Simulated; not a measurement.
# Atoms in BeH₂

BeH₂ (space group Ibam, No. 72), with a = 3.914 Å, b = 8.634 Å and c = 7.433 Å. This is the relaxed structure, by LDA.

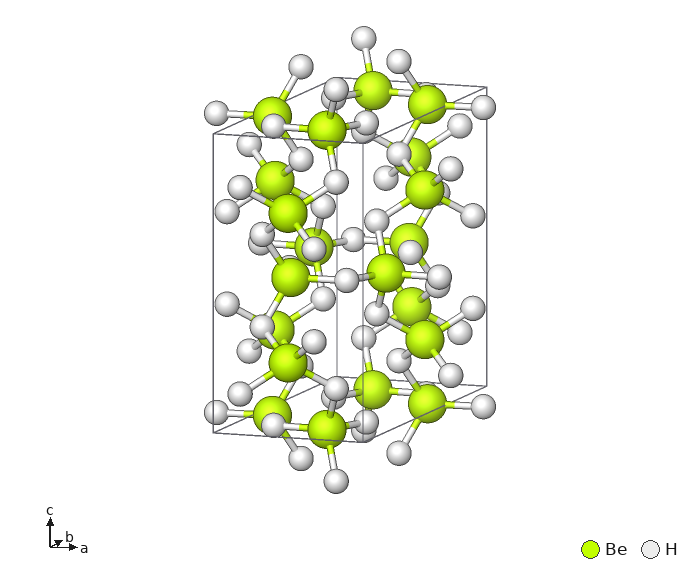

The frame is the conventional cell. Atoms beyond the cell are drawn where they complete the neighbours of those inside.

Of the 12 Be atoms in the cell, 4 have four H neighbours, 1.43 Å away. The other 8 have four H neighbours, 1.42–1.43 Å away, at the corners of a tetrahedron. Each H is bound to two Be. The bonds link all atoms into one three-dimensional net.

With 12 formula units in a cell of 251.2 Å³ the density is 0.87 g/cm³. The run says nothing on whether this crystal structure is the stable one.

The run (cell relaxation, LDA, BeH2, 18 atoms, k-mesh 8×8×8, cutoff 420 eV) took 16 s on 4 threads of Intel Xeon Platinum 8488C (Sapphire Rapids), shared host.
